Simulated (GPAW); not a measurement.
# Electron bands of CdBr₂

A single layer of CdBr₂ with a hexagonal cell, 3.1 Å from its lowest to its highest nuclei, with a = 3.985 Å in the plane. These bands were calculated in GPAW with the LDA functional (a plane-wave cutoff of 450 eV). Dots are the computed points. Zero is the top of the valence band.

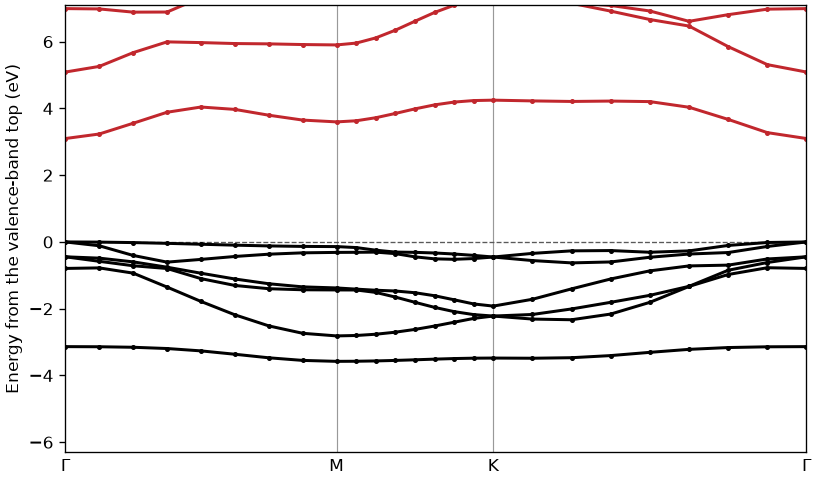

## Read from the plot

1. Where on the path does the valence band peak?
2. Where does the lowest empty state lie?
3. Is the gap on this path direct, and how large is it?

## Answers

1. At Γ.
2. At Γ.
3. Direct, 3.10 eV.

Gaps from LDA tend to fall short of measured ones, often by a third or more. Spin–orbit coupling isn't included.

Wall times in the study that this comes from, which may hold more runs than are used here (GPAW, LDA, CdBr2, 3 atoms, cutoff 450 eV), all on 4 MPI ranks of Arm Neoverse V2, shared host:

| run | k-mesh | wall time |
| --- | --- | --- |
| SCF | 9×9×1 | 5.5 s |
| bands | – | 8.1 s |

Each time is that of one step. Some steps read the files of earlier runs, which need not all be listed here.
